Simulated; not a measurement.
# Li_i (6-fold void) (−1) in a 60-atom cell of Li6MgBr8 (Fm-3m), part 2 of 2

One charge state (−1) of a self-interstitial in Li6MgBr8 (Fm-3m), run in a cell of 60 host atoms with 1 Li put in.

Plane-wave PAW DFT, PBEsol; relaxation and single points of a defect supercell at fixed charge in a uniform background.

So far: The starting structure; Relaxation, PBEsol.

## Step 3: Single point on the relaxed structure

Level of this step: plane-wave PAW DFT, PBEsol; single point of a charged defect supercell on the structure relaxed with PBEsol.

The relaxed structure is kept and the sampling changed to a 2×2×2 shifted mesh. This run also reports how far each state near the gap is spread.

The sampling is now a 2×2×2 shifted mesh.

The input, qm1.point/input.yaml:

```yaml
crystal:
  checkpoint: "../qm1.relax.run"
  host: checkpoint
total_charge: -1
basis:
  ecutwfc: 420
  xc_grid: 2
hamiltonian:
  xc: pbesol
kpoints:
  mp_grid: { grid: [2, 2, 2], shift: [0.5, 0.5, 0.5] }
scf:
  occupations: { method: fermi_dirac, width: 0.01 }
  max_iter: 100
output:
  forces: true
  eigenvalues: true
  charged_corrections:
    epsilon: 3.52
    static_epsilon: 11.03
    defect_position: [0.5, 0.5, 0.5]
  eigenstates: { localisation: true }
  populations: true
  band_densities: [{ bands: [v1, v1] }, { bands: [c1, c1] }]
  write_density: true
  write_potential: true
  volumetric_format: npy
checkpoint:
  read: "../qm1.relax.run"
  write: "../qm1.point.run"
  compress: false
  write_wavefunctions: false
  write_every: 100000
```

Launch:

```bash
$ dft run input.yaml --threads 4 --pin off --max-ram 7536MiB --backend cpu --events-out ev --progress --plain --runs-dir out
```

Numbers of over 12 decimals in the logs are rounded to 6 here.

The program printed:

```text
[...]
crystal.checkpoint: the structure is that of <dir>, a `relax` run, at its step 19: its result, under pbesol at a charge of -1 e; 61 atoms read, 0 with a starting moment; crystal.structure_sha256 for this input is
[...]
Crystal: 61 atoms, lattice volume = 1276.281 Å³
Basis set: ecut = 420 eV, 24885 PW (Γ), exchange–correlation on 150×150×150 points (8 copies of the dense FFT grid, shifted against one another)
Bands: 231, of which v1, the nominal top of the filled ones, is band 170 counted from 1 (169 counted from 0)
Symmetry: 1 space group operations
[...]
k-points: 4 of 8 (time reversal used)
[...]
iter 1 solved again at ethr=1.43e-6 eV; its pass at ethr=3.10e-3 eV (dr2=4.86e-3 eV) is discarded
[...]
SCF iter   5: F=-100374.961826 eV  HF=-100374.961826 eV  |F-HF|=1.67e-9  |Δ(HF+E_count)|=   3.51e-7  Δρ=1.61e-6  dr2=5.12e-8  ethr=2.94e-11  ⟨swp⟩=29.8  Hψ=9002  notcnv=0
SCF 1 converged in 5 iterations: F = -100374.961826 eV  dr2 = 5.12e-8
[...]
SCF converged after 5 iterations
Free energy (F): -100374.961826 eV
[...]
Internal energy: -100374.961826 eV  (E = F + TS)
E sigma→0 (E₀):  -100374.961826 eV
Fermi energy:    7.027334 eV
[...]
--- Forces (eV/Å), atoms counted from 1 ---
  atom   1  Li     0.00039576    -0.00049690    -0.00026043
  atom   2  Li     0.00393932    -0.00476464     0.00754995
  [... 5 atoms left out ...]
  atom   8  Li    -0.00145682     0.00114380    -0.00062187
  [... 2 atoms left out ...]
  atom  11  Li     0.00122632    -0.00055271    -0.00291937
  atom  12  Li     0.00184035    -0.00153914     0.00113119
  [... 26 atoms left out ...]
  atom  39  Br     0.01213851    -0.01247125     0.00056618
  [... 4 atoms left out ...]
  atom  44  Br     0.00257810    -0.00971904    -0.01040948
  [... 1 atom left out ...]
  atom  46  Br     0.00300687     0.01040066     0.01167760
  [... 5 atoms left out ...]
  atom  52  Br    -0.00255173    -0.00008512    -0.00224551
  [... 3 atoms left out ...]
  atom  56  Br     0.01284617     0.00044958    -0.00894986
  [... 3 atoms left out ...]
  atom  60  Br    -0.00269210     0.00115981     0.00021855
  atom  61  Li     0.00645333     0.00091440     0.00101701
  max |Σ_I F_I| component: 9.29e-5 eV/Å
--- Charged-cell corrections in eV (Makov–Payne, q = -1.000 e, ε = 3.520 of the electrons, 11.030 with the ions) ---
[...]
E_corr1          = +0.535018  (monopole, q²α_M/2εL)
  F Makov-Payne    = n/a  (the rows are of the electrons' constant alone; dft place-levels tells what screens the charge)
[...]
--- Band table (eV) ---
[...]
[... further k-points left out ...]
--- Löwdin populations: 61 sites ---
  site symbol       q [e]
     0     Li      2.4000
     1     Li      2.4240
  [... 5 atoms left out ...]
     7     Li      2.4017
  [... 2 atoms left out ...]
    10     Li      2.3999
    11     Li      2.4015
  [... 26 atoms left out ...]
    38     Br      7.5625
  [... 4 atoms left out ...]
    43     Br      7.5718
  [... 1 atom left out ...]
    45     Br      7.5592
  [... 5 atoms left out ...]
    51     Br      7.5693
  [... 3 atoms left out ...]
    55     Br      7.5626
  [... 3 atoms left out ...]
    59     Br      7.5692
    60     Li      2.4085
  spilling = 0.008150 (of n_electrons = 340.000000)
--- Band densities, each state counted as filled ---
  window                                       electrons  max residual (eV)  cut levels
  bands: [v1, v1]                               2.000000             3.1e-9           0
  bands: [c1, c1]                               2.000000             4.9e-4           0
```

Elapsed: 65 s, on 4 threads of Intel Xeon 6975P-C (Granite Rapids), shared host; peak memory 4.9 GiB; 3.7 min of CPU time.

Under PBEsol at a 2×2×2 shifted mesh the largest force component on this structure is 0.02 eV/Å.

States next to the filling edge at the first k-point, on the run's own zero (eigenstates.tsv). The participation number counts the atoms that a state is spread over, of 61; bands count from 0.

```
spin  band  energy (eV)  occupation  participation  largest share on  share
both   164        2.372        2.00           16.8              Br54   0.16
both   165        2.419        2.00           17.1              Br50   0.11
both   166        2.477        2.00           13.7              Br38   0.15
both   167        2.538        2.00           17.3              Br54   0.14
both   168        2.672        2.00            7.8              Br37   0.18
both   169        6.237        2.00            5.9              Mg26   0.37
both   170        7.789        0.00           39.5              Mg27   0.07
both   171        8.154        0.00           46.8              Mg27   0.05
both   172        8.243        0.00           48.7              Mg27   0.05
both   173        8.354        0.00           39.2              Mg26   0.07
both   174        8.400        0.00           25.4              Mg26   0.09
```

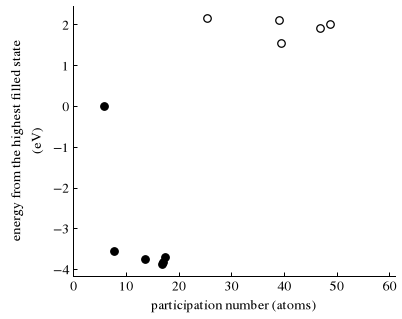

States next to the filling edge at the first k-point: energy against spread. Filled marks are occupied, open marks empty.

Under PBEsol at the first k-point of a 2×2×2 shifted mesh, the highest filled state is spread over 6 of 61 atoms, and the lowest empty one, 1.55 eV above it, is spread over 40 of 61 atoms.

Valence electrons by atom (Löwdin), nearest atoms first, with the excess over far atoms of the same element, which can also hold differences between inequivalent host sites (the log counts sites from 0):

| atom | distance from the centre (Å) | electrons | excess |
| --- | --- | --- | --- |
| Li61 | 0.21 | 2.409 | 0.006 |
| Br46 | 2.22 | 7.559 | -0.007 |
| Br44 | 2.68 | 7.572 | 0.005 |
| Br60 | 2.74 | 7.569 | 0.003 |
| Br52 | 2.75 | 7.569 | 0.003 |
| Br56 | 2.76 | 7.563 | -0.004 |
| Br39 | 2.77 | 7.562 | -0.004 |
| Li12 | 3.84 | 2.402 | -0.001 |

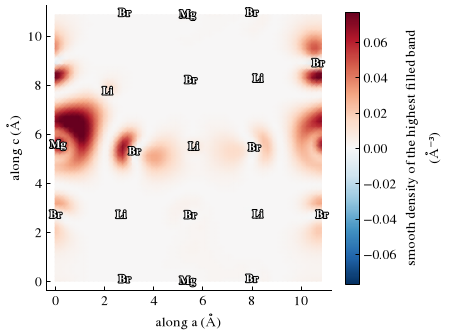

Smooth density of the highest filled band in the ac plane at fractional y = 0.500, through the centre, with atoms of Li and Mg and Br within 0.45 Å of it.

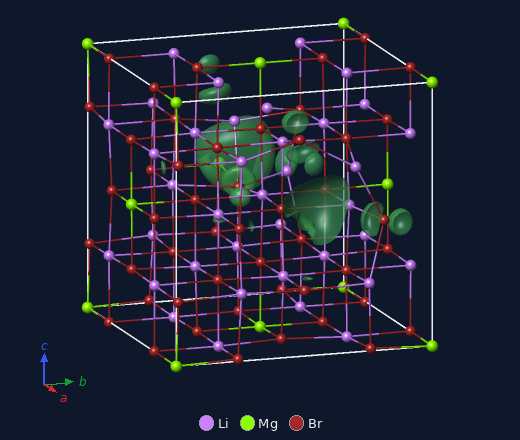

Surface of smooth density of the highest filled band = 0.027 Å⁻³, which holds about 50 % of the integral of its size.

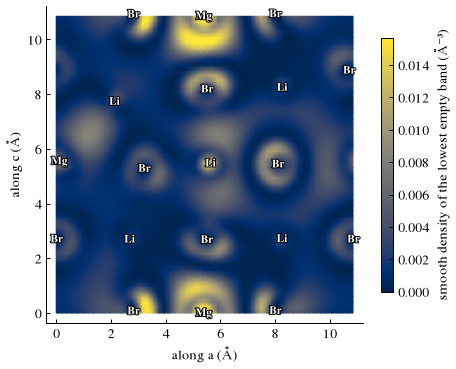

Smooth density of the lowest empty band in the ac plane at fractional y = 0.500, through the centre, with atoms of Li and Mg and Br within 0.45 Å of it.

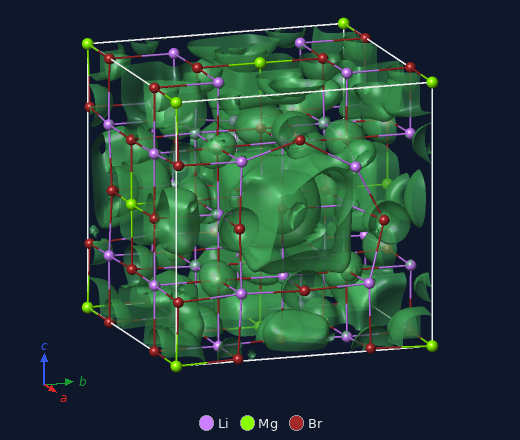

Surface of smooth density of the lowest empty band = 0.0015 Å⁻³, which holds about 70 % of the integral of its size.

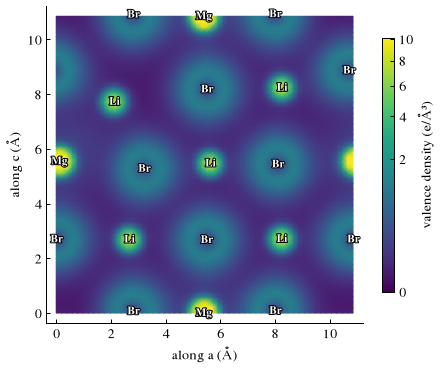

Valence density in the ac plane at fractional y = 0.500, through the centre, with atoms of Li and Mg and Br within 0.45 Å of it. It is the smooth field of the valence electrons, not physical close to the nuclei. The colour scale is stretched toward low values.

## Step 4: What came out

```
charge                                                                 : −1
total moment                                                           : none, the run has no spin polarisation
energy gained in the first finished relaxation of this state as set up : 0.89 eV, from the start as set up
largest displacement from the places given at the start                : 0.80 Å
neighbours of Li61                                                     : Br 2.42, Br 2.48, Br 2.71, Br 2.71, Br 2.80, Br 2.80 Å
highest filled state at the first k-point                              : spread over 6 of 61 atoms
lowest empty state at the first k-point                                : 1.55 eV above it, spread over 40 of 61 atoms
```

What this shows: At charge −1 the cell relaxes by 0.89 eV from its start (a figure that depends in part on that start) in its first finished relaxation; after the last one (PBEsol) atoms stand up to 0.80 Å from the places given at the start; at the first k-point the highest filled state is spread over 6 of 61 atoms and the lowest empty one lies 1.55 eV above it. place-levels (PBEsol) holds charge −1 at 0 μB, and puts (0/−1) at 4.66 eV (with band filling) (no change of the lowest state) above the valence top, with a gap of 4.68 eV. The energy fell by 0.892 eV from the randomly displaced start; against the sites as typed, Br54 ends farthest off, by 0.80 Å, once the mean shift is taken out. Against a neutral run at the same places, place-levels reads the difference in charge as narrow (1.26 Å where it is widest against the cell, wide from 1.88 Å); the carrier so read can be that of either run. Limits: PBEsol makes the gap too small and tends to spread out bound carriers.

[Logs are printed without paths, hosts, clocks, repeated set-up lines and the standing remarks that a program may print on its own settings, such as how far it seeks lower states.]

[Hosts, paths, dates, database ids (printed as entryN), source tags and the programs' standing remarks are cut or masked in the printed files.]

[A defect's name tells the site on which it was built; relaxed atoms can leave that site.]

[For some hosts the program warned that the k-mesh of the response run may be too coarse for force constants and the static dielectric constant; such warnings are not shown here.]
